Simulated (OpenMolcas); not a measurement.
# Multiconfigurational calculation for Cr³⁺

- system: Cr³⁺, among 6 point charges of −1.2 e at 1.82 Å, trigonal prism (D3h), axial distortion 1.17, whose field is part of the energies.
- method: state-averaged CASSCF, active space 3 electrons in the shell 3d, basis ANO-RCC-VDZP, DKH2 scalar Hamiltonian, spin-orbit coupling by RASSI with atomic mean-field integrals (OpenMolcas)

### Input
```
&GATEWAY
Coord
1

Cr 0.0 0.0 0.0
Basis=ANO-RCC-VDZP
Group=NoSym
NoMove
AngMom=0.0 0.0 0.0
AMFI
XField
6 Angstrom 0
1.534067 0.000000 0.979305 -1.200000
-0.767034 1.328541 0.979305 -1.200000
-0.767034 -1.328541 0.979305 -1.200000
1.534067 0.000000 -0.979305 -1.200000
-0.767034 1.328541 -0.979305 -1.200000
-0.767034 -1.328541 -0.979305 -1.200000
&SEWARD
&RASSCF
FileOrb=start.orb
Symmetry=1
Spin=4
nActEl=3 0 0
Inactive=9
Ras2=5
CIRoot=10 10 1
SDav=10
CIMx=300
Iter=120 100
PrWF=0.3
OrbListing=Nothing
MaxOrb=0
>>> COPY $Project.JobIph JOB001
&RASSCF
FileOrb=start.orb
Symmetry=1
Spin=2
nActEl=3 0 0
Inactive=9
Ras2=5
CIRoot=40 40 1
SDav=40
CIMx=300
Iter=120 100
PrWF=0.3
OrbListing=Nothing
MaxOrb=0
>>> COPY $Project.JobIph JOB002
&RASSI
NrOfJobIphs=2 10 40
1 2 3 4 5 6 7 8 9 10
1 2 3 4 5 6 7 8 9 10 11 12 13 14 15 16 17 18 19 20 21 22 23 24 25 26 27
28 29 30 31 32 33 34 35 36 37 38 39 40
IphNames
JOB001
JOB002
EJob
SpinOrbit
DIPRint=1.0
SOCoupling=1000.0
Subsets=2
Property=9
'ANGMOM' 1 'ANGMOM' 2 'ANGMOM' 3 'MLTPL  1' 1 'MLTPL  1' 2 'MLTPL  1' 3
'AMFI' 1 'AMFI' 2 'AMFI' 3
SOProperty=3
'ANGMOM' 1 'ANGMOM' 2 'ANGMOM' 3
```

The file start.orb holds starting orbitals from an earlier step. A driver script formed the levels outside the program, from RASSI's spin-orbit matrix and the active-space energies, averaged over the components of each term or state.

Hardware: 1 CPU thread, shared host.

### Log (extracts)
```
--- SEWARD ---
Basis set label: CR.ANO-RCC...5S4P2D1F.

      Electronic valence basis set:
      ------------------
      Associated Effective Charge  24.000000 au
      Associated Actual Charge     24.000000 au
      Nuclear Model: Point charge

      Shell  nPrim  nBasis  Cartesian Spherical Contaminant
         s      21       5        X
         p      15       4        X
         d      10       2                 X
         f       6       1                 X
                  Relativistic Douglas-Kroll-Hess integrals:
                    - DKH order of Hamiltonian: 2
                    - DKH order of Properties : 0
                  Atomic mean-field integrals
--- RASSCF ---
Wave function specifications:
      -----------------------------

      Number of closed shell electrons          18
      Number of electrons in active shells       3
      Max number of holes in RAS1 space          0
      Max nr of electrons in RAS3 space          0
      Number of inactive orbitals                9
      Number of active orbitals                  5
      Number of secondary orbitals              20
      Spin quantum number                      1.5
      State symmetry                             1
Orbital specifications:
      -----------------------

      Symmetry species                           1
                                                 a
      Frozen orbitals                            0
      Inactive orbitals                          9
      Active orbitals                            5
      RAS1 orbitals                              0
      RAS2 orbitals                              5
      RAS3 orbitals                              0
      Secondary orbitals                        20
      Deleted orbitals                           0
      Number of basis functions                 34
      Number of CSFs                            10
      Number of root(s) required                10
      Iter CI   SX   CI       RASSCF       Energy    max ROT     max BLB   max BLB  Level Ln srch  Step   QN
          iter iter root      energy       change     param      element    value   shift minimum  type update
 Nr of preliminary CI iterations:   1
      Total energies have been shifted. Add                -1000.00 au
        1   1    8    0   -53.78239551    0.00E+00  -2.11E-01*   7  20 1 -3.84E-01*  0.11   0.00    SX    NO
        2   1    8    0   -54.00255841   -2.20E-01* -4.56E-02    9  22 1  2.05E-01*  0.40   0.00    SX    NO
        3   1    7    0   -54.02103922   -1.85E-02* -2.01E-02    7  20 1 -3.74E-02*  0.30   0.00    SX    NO
        4   1    7    0   -54.02262525   -1.59E-03* -5.78E-03    9  22 1  1.94E-02*  0.34   0.00    SX    NO
        5   1    6    0   -54.02282519   -2.00E-04*  1.71E-03    7  20 1 -5.50E-03*  0.33   0.75    QN   YES
        6   1    5    0   -54.02285211   -2.69E-05*  9.01E-05    8  10 1 -1.95E-04*  0.33   1.01    QN   YES
        7   1    5    0   -54.02285220   -9.00E-08* -2.77E-05    8  10 1 -7.34E-05   0.33   1.34    QN   YES
        8   1    4    0   -54.02285221   -7.77E-09   3.31E-06    8  10 1 -1.03E-05   0.33   1.03    QN   YES
      Convergence after  8 iterations
        9   1    4    0   -54.02285221   -1.14E-10   3.31E-06    7  14 1  2.68E-06   0.33   1.03    QN   YES
      Natural orbitals and occupation numbers for root  1
      sym 1:   0.196217   0.803783   1.000000   0.196217   0.803783
      Natural orbitals and occupation numbers for root  2
      sym 1:   0.500001   0.500001   1.000000   0.499999   0.499999
      Natural orbitals and occupation numbers for root  3
      sym 1:   0.499998   0.500002   1.000000   0.499998   0.500002
::    RASSCF root number  1 Total energy:  -1054.05298486
::    RASSCF root number  2 Total energy:  -1054.05247437
::    RASSCF root number  3 Total energy:  -1054.05246891
::    RASSCF root number  4 Total energy:  -1054.04725730
::    RASSCF root number  5 Total energy:  -1054.04725729
::    RASSCF root number  6 Total energy:  -1054.03702284
::    RASSCF root number  7 Total energy:  -1054.03702283
::    RASSCF root number  8 Total energy:  -1053.97327797
::    RASSCF root number  9 Total energy:  -1053.96437789
::    RASSCF root number 10 Total energy:  -1053.96437785
--- RASSCF ---
Wave function specifications:
      -----------------------------

      Number of closed shell electrons          18
      Number of electrons in active shells       3
      Max number of holes in RAS1 space          0
      Max nr of electrons in RAS3 space          0
      Number of inactive orbitals                9
      Number of active orbitals                  5
      Number of secondary orbitals              20
      Spin quantum number                      0.5
      State symmetry                             1
Orbital specifications:
      -----------------------

      Symmetry species                           1
                                                 a
      Frozen orbitals                            0
      Inactive orbitals                          9
      Active orbitals                            5
      RAS1 orbitals                              0
      RAS2 orbitals                              5
      RAS3 orbitals                              0
      Secondary orbitals                        20
      Deleted orbitals                           0
      Number of basis functions                 34
      Number of CSFs                            40
      Number of root(s) required                40
      Iter CI   SX   CI       RASSCF       Energy    max ROT     max BLB   max BLB  Level Ln srch  Step   QN
          iter iter root      energy       change     param      element    value   shift minimum  type update
 Nr of preliminary CI iterations:   1
      Total energies have been shifted. Add                -1000.00 au
        1   1    7    0   -53.90816672    0.00E+00  -1.55E-02   13  26 1 -1.34E-02*  0.33   0.00    SX    NO
        2   1    7    0   -53.90924375   -1.08E-03*  1.49E-03    8  21 1 -1.45E-02*  0.31   0.00    SX    NO
        3   1    6    0   -53.90933408   -9.03E-05*  1.47E-03    7  22 1  1.94E-03*  0.31   0.00    SX    NO
        4   1    6    0   -53.90934338   -9.30E-06* -3.07E-04    9  20 1 -1.49E-03*  0.31   0.00    SX    NO
        5   1    6    0   -53.90934445   -1.07E-06*  1.22E-04    7  22 1  3.61E-04*  0.31   0.76    QN   YES
        6   1    5    0   -53.90934460   -1.51E-07*  1.20E-05    6  16 1 -2.34E-05   0.31   1.04    QN   YES
        7   1    3    0   -53.90934460   -1.67E-09   1.74E-06    6  16 1 -6.84E-06   0.31   1.20    QN   YES
      Convergence after  7 iterations
        8   1    3    0   -53.90934460   -6.46E-11   1.74E-06    9  11 1 -3.83E-07   0.31   1.20    QN   YES
      Natural orbitals and occupation numbers for root  1
      sym 1:   0.256240   0.859038   1.522867   0.182274   0.179580
      Natural orbitals and occupation numbers for root  2
      sym 1:   0.256227   0.859063   1.522855   0.179580   0.182274
      Natural orbitals and occupation numbers for root  3
      sym 1:   0.600815   0.600814   0.798372   0.499998   0.500002
::    RASSCF root number  1 Total energy:  -1053.97575901
::    RASSCF root number  2 Total energy:  -1053.97575900
::    RASSCF root number  3 Total energy:  -1053.96984662
::    RASSCF root number  4 Total energy:  -1053.96964549
::    RASSCF root number  5 Total energy:  -1053.96877642
::    RASSCF root number  6 Total energy:  -1053.96877641
::    RASSCF root number  7 Total energy:  -1053.96702550
::    RASSCF root number  8 Total energy:  -1053.96583574
::    RASSCF root number  9 Total energy:  -1053.96583574
::    RASSCF root number 10 Total energy:  -1053.94980338
::    RASSCF root number 11 Total energy:  -1053.94980337
::    RASSCF root number 12 Total energy:  -1053.94786233
::    RASSCF root number 13 Total energy:  -1053.94353071
::    RASSCF root number 14 Total energy:  -1053.94346837
::    RASSCF root number 15 Total energy:  -1053.94131426
::    RASSCF root number 16 Total energy:  -1053.94131426
::    RASSCF root number 17 Total energy:  -1053.93801644
::    RASSCF root number 18 Total energy:  -1053.93801644
::    RASSCF root number 19 Total energy:  -1053.93562889
::    RASSCF root number 20 Total energy:  -1053.93562889
::    RASSCF root number 21 Total energy:  -1053.93427867
::    RASSCF root number 22 Total energy:  -1053.93246208
::    RASSCF root number 23 Total energy:  -1053.93246208
::    RASSCF root number 24 Total energy:  -1053.93014230
::    RASSCF root number 25 Total energy:  -1053.93014230
::    RASSCF root number 26 Total energy:  -1053.92924486
::    RASSCF root number 27 Total energy:  -1053.92804156
::    RASSCF root number 28 Total energy:  -1053.92804154
::    RASSCF root number 29 Total energy:  -1053.86634540
::    RASSCF root number 30 Total energy:  -1053.86536970
--- RASSI ---
SPIN-FREE ENERGIES:
  (Shifted by EMIN (a.u.) =      -1054.0529848591)

 SF State       Relative EMIN(au)   Rel lowest level(eV)    D:o, cm**(-1)      L_eff

     1             0.0000000000        0.0000000000              0.0000         3.0
     2             0.0005104917        0.0138911875            112.0400         3.0
     3             0.0005159467        0.0140396256            113.2372         3.0
     4             0.0057275578        0.1558547887           1257.0536         3.0
     5             0.0057275649        0.1558549818           1257.0552         3.0
     6             0.0159620210        0.4343487200           3503.2587         3.0
     7             0.0159620260        0.4343488559           3503.2598         3.0
    11             0.0772258519        2.1014224830          16949.1154         4.0
    12             0.0772258552        2.1014225735          16949.1161         4.0
     8             0.0797068937        2.1689350722          17493.6411         1.0
    13             0.0831382392        2.2623067399          18246.7344         4.0
    14             0.0833393699        2.2677797834          18290.8775         4.0
    15             0.0842084366        2.2914282948          18481.6156         4.1
    16             0.0842084489        2.2914286289          18481.6183         4.1
    17             0.0859593564        2.3390732498          18865.8981         3.9
    18             0.0871491207        2.3714483839          19127.0211         4.1
    19             0.0871491207        2.3714483839          19127.0211         4.1
     9             0.0886069661        2.4111183786          19446.9812         1.0
    10             0.0886070114        2.4111196104          19446.9912         1.0
    20             0.1031814815        2.8077111468          22645.7176         3.4
    21             0.1031814914        2.8077114148          22645.7198         3.4
    22             0.1051225242        2.8605296094          23071.7272         3.9
    23             0.1094541497        2.9783991429          24022.4092         5.0
    24             0.1095164907        2.9800955295          24036.0914         5.0
    25             0.1116705966        3.0387117363          24508.8630         4.8
    26             0.1116705983        3.0387117825          24508.8634         4.8
    27             0.1149684222        3.1284501429          25232.6521         4.9
    28             0.1149684222        3.1284501429          25232.6521         4.9
    29             0.1173559673        3.1934185552          25756.6577         3.3
    30             0.1173559692        3.1934186070          25756.6581         3.3
    31             0.1187061903        3.2301599936          26052.9974         3.1
    32             0.1205227827        3.2795919912          26451.6933         5.0
    33             0.1205227827        3.2795919912          26451.6933         5.0
    34             0.1228425595        3.3427163334          26960.8255         2.5
    35             0.1228425604        3.3427163592          26960.8257         2.5
    36             0.1237400002        3.3671369405          27157.7909         2.1
    37             0.1249432980        3.3998803407          27421.8843         2.5
    38             0.1249433188        3.3998809063          27421.8888         2.5
    39             0.1866394610        5.0787184624          40962.6269         3.0
    40             0.1876151580        5.1052685299          41176.7676         3.0
Eigenvalues of complex Hamiltonian:
   -----------------------------------
  (Shifted by EMIN (a.u.) =      -1054.0529848591)

 SO State       Relative EMIN(au)   Rel lowest level(eV)    D:o, cm**(-1)     J-value

     1            -0.0016341767        0.0000000000              0.0000         1.6
     2            -0.0016341767        0.0000000000              0.0000         1.6
     3            -0.0007719454        0.0234625072            189.2379         2.6
     4            -0.0007719454        0.0234625072            189.2379         2.6
     5            -0.0003287197        0.0355232930            286.5147         2.8
     6            -0.0003287197        0.0355232930            286.5147         2.8
     7            -0.0002693093        0.0371399321            299.5538         2.0
     8            -0.0002693093        0.0371399321            299.5538         2.0
     9             0.0011092174        0.0746515550            602.1054         2.0
    10             0.0011092174        0.0746515550            602.1054         2.0
    11             0.0024987600        0.1124629370            907.0748         1.7
    12             0.0024987600        0.1124629370            907.0748         1.7
    13             0.0051368469        0.1842489385           1486.0679         3.1
    14             0.0051368469        0.1842489385           1486.0679         3.1
    15             0.0059000187        0.2050159004           1653.5648         3.8
    16             0.0059000187        0.2050159004           1653.5648         3.8
    17             0.0059928912        0.2075430894           1673.9479         3.4
    18             0.0059928912        0.2075430894           1673.9479         3.4
    19             0.0062110531        0.2134795770           1721.8289         2.9
    20             0.0062110531        0.2134795770           1721.8289         2.9
    21             0.0147408981        0.4455884849           3593.9135         2.9
    22             0.0147408981        0.4455884849           3593.9135         2.9
    23             0.0157313837        0.4725409701           3811.3000         3.2
    24             0.0157313837        0.4725409701           3811.3000         3.2
    25             0.0165822953        0.4956954543           3998.0535         3.2
    26             0.0165822953        0.4956954543           3998.0535         3.2
    27             0.0173119513        0.5155504063           4158.1945         2.7
    28             0.0173119513        0.5155504063           4158.1945         2.7
    29             0.0761405351        2.1163577212          17069.5762         3.5
    30             0.0761405351        2.1163577212          17069.5762         3.5
    31             0.0781100589        2.1699511958          17501.8367         3.4
    32             0.0781100589        2.1699511958          17501.8367         3.4
    33             0.0794852819        2.2073729195          17803.6633         1.4
    34             0.0794852819        2.2073729195          17803.6633         1.4
    35             0.0795408780        2.2088857667          17815.8652         1.7
    36             0.0795408780        2.2088857667          17815.8652         1.7
    37             0.0824563014        2.2882184785          18455.7267         3.1
    38             0.0824563014        2.2882184785          18455.7267         3.1
    39             0.0833696280        2.3130713606          18656.1787         3.8
    40             0.0833696280        2.3130713606          18656.1787         3.8
    41             0.0837028064        2.3221376070          18729.3029         2.6
Weights of the five most important spin-orbit-free states for each spin-orbit state.

 SO State  Total energy (au)           Spin-free states, spin, and weights
 -------------------------------------------------------------------------------------------------------
    1        -0.001634       2 1.5  0.4985    3 1.5  0.4972    6 1.5  0.0017    7 1.5  0.0017    1 1.5  0.0002
    2        -0.001634       2 1.5  0.4985    3 1.5  0.4972    6 1.5  0.0017    7 1.5  0.0017    1 1.5  0.0002
    3        -0.000772       1 1.5  0.8913    4 1.5  0.0539    5 1.5  0.0539    6 1.5  0.0002    7 1.5  0.0002
    4        -0.000772       1 1.5  0.8913    4 1.5  0.0539    5 1.5  0.0539    6 1.5  0.0002    7 1.5  0.0002
    5        -0.000329       1 1.5  0.9525    5 1.5  0.0233    4 1.5  0.0233    6 1.5  0.0002    7 1.5  0.0002
    6        -0.000329       1 1.5  0.9525    5 1.5  0.0233    4 1.5  0.0233    6 1.5  0.0002    7 1.5  0.0002
    7        -0.000269       2 1.5  0.4995    3 1.5  0.4956    7 1.5  0.0022    6 1.5  0.0022    5 1.5  0.0001
    8        -0.000269       2 1.5  0.4995    3 1.5  0.4956    7 1.5  0.0022    6 1.5  0.0022    5 1.5  0.0001
    9         0.001109       3 1.5  0.5001    2 1.5  0.4962    6 1.5  0.0017    7 1.5  0.0017   18 0.5  0.0001
   10         0.001109       3 1.5  0.5001    2 1.5  0.4962    6 1.5  0.0017    7 1.5  0.0017   18 0.5  0.0001
   11         0.002499       3 1.5  0.5003    2 1.5  0.4991   18 0.5  0.0003   19 0.5  0.0003   27 0.5  0.0000
   12         0.002499       3 1.5  0.5003    2 1.5  0.4991   18 0.5  0.0003   19 0.5  0.0003   27 0.5  0.0000
```

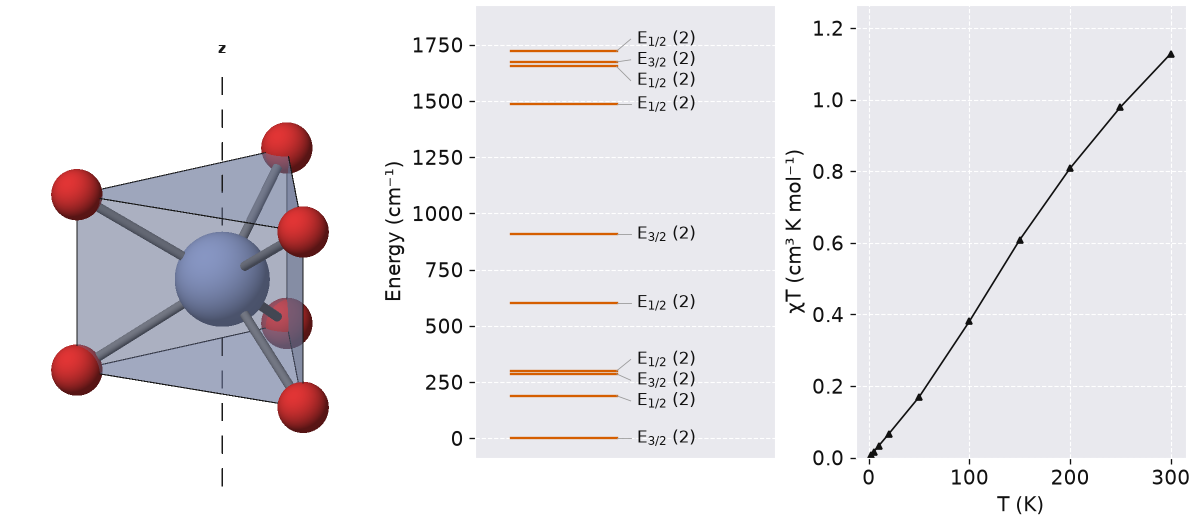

*Cr³⁺ (3d³) among 6 point charges of −1.2 e at 1.82 Å, arranged as: trigonal prism (D3h), axial distortion 1.17, with its levels and susceptibility. Labels give the representation in O, Td, D4 or D3 as the site allows (double group for half-integer spin) where it could be assigned and, in brackets, the degeneracy; spin-free states, where drawn, share the zero of the spin-orbit levels. Powder susceptibility by Van Vleck's formula.*

The ground level is E₃/₂, a Kramers doublet, 100 % from states of spin multiplicity 4. Its principal g values are all close to zero. The next level lies at 189 cm⁻¹ (E₁/₂). χT is 0.00669 cm³ K mol⁻¹ at 2 K and 1.13 at 300 K, an effective moment of 3.01 μB.

### Key numbers

- outcome: converged
- energy of the lowest spin-free term: −1054.05298 hartree
- energy of the lowest spin-orbit level: −1054.05462 hartree
- largest spread among components of a term: 0.0 cm⁻¹
- wall time: 19 s

### Notes

Without dynamic correlation the splittings between terms come out too large, often by 20 to 50 %. To bear in mind: point charges lack covalency, field too small at true ligand charges.
